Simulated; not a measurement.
# TaC: Eliashberg function

TaC, cubic, space group Fm3̄m (No. 225), with a = 4.475 Å. Computed with PBE: phonons by linear response on 4 × 4 × 4 wavevectors.

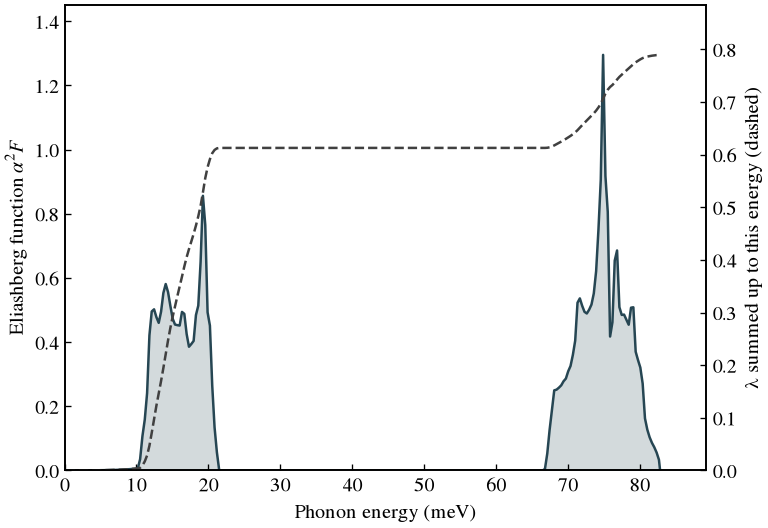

α²F counts the phonons at each energy, weighted by how strongly they scatter electrons at the Fermi level; λ is twice the integral of α²F(ω)/ω. The dashed line ends at λ = 0.79. Half of it comes from phonons under 16.8 meV, although α²F peaks at 74.9 meV: each phonon counts with one over its energy. The logarithmic mean of the phonon energies, weighted by the coupling, is 21.8 meV.

Spin–orbit coupling is left out; with Ta in the crystal it can change these values noticeably.

Cost of the run (DFPT phonons and electron-phonon coupling, PBE, TaC, 2 atoms, k-mesh 12×12×12, cutoff 1006.8 eV, q-mesh 4×4×4): 2 min of wall time on 16 threads of Arm Neoverse V2, shared host.
